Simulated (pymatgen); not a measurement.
# X-ray and neutron powder patterns of MnSe

MnSe (space group Fm3̄m, No. 225); a = 5.440 Å. Both patterns were computed from this one structure by kinematic theory, for X-rays of 0.4138 Å and neutrons of 1 Å (nuclear scattering alone). The axis d doesn’t depend on the wavelength, so lines of the same planes stand at the same place.

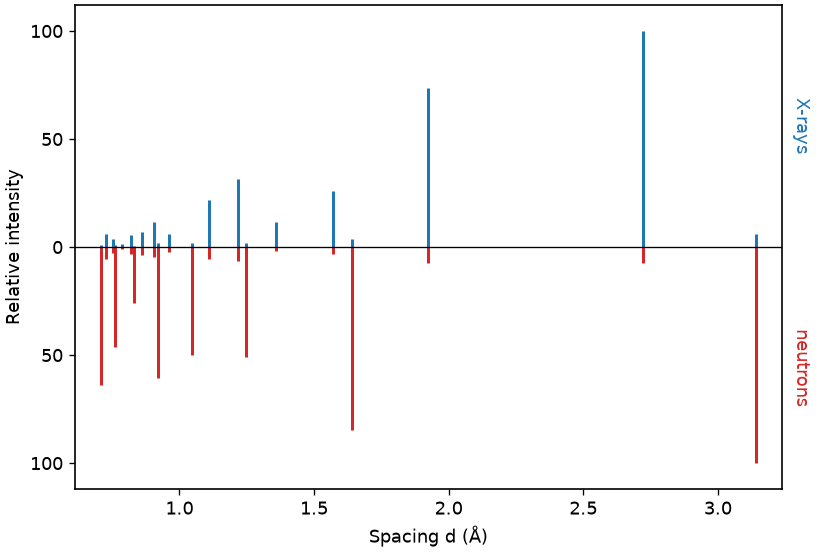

In the range that both cover, (200) (d = 2.720 Å) is the strongest line with X-rays and (111) (d = 3.141 Å) with neutrons. (111) goes from 6 % with X-rays to 100 % with neutrons. (200) goes from 100 % with X-rays to 7 % with neutrons. X-rays scatter from electrons, so Se with 34 of them outweighs Mn with 25, and the atoms' scattering falls off towards small d. Neutrons scatter from nuclei, without such a fall-off, and with scattering lengths that have nothing to do with the number of electrons: 8.0 fm for Se and −3.7 fm for Mn. The negative sign of Mn means a phase opposite to that of the other nuclei. The X-ray pattern was computed with B factors of 0.5 to 0.8 Å², the neutron pattern with the atoms at rest. Both patterns are scaled to their strongest line in the range shown; lines under about 0.5 % are missing.

What the underlying runs cost (pymatgen, MnSe), all on 1 thread of Arm Neoverse N1, shared host:

| run | wall time |
| --- | --- |
| X-ray powder pattern | 2.8 s |
| neutron powder pattern | 2.9 s |
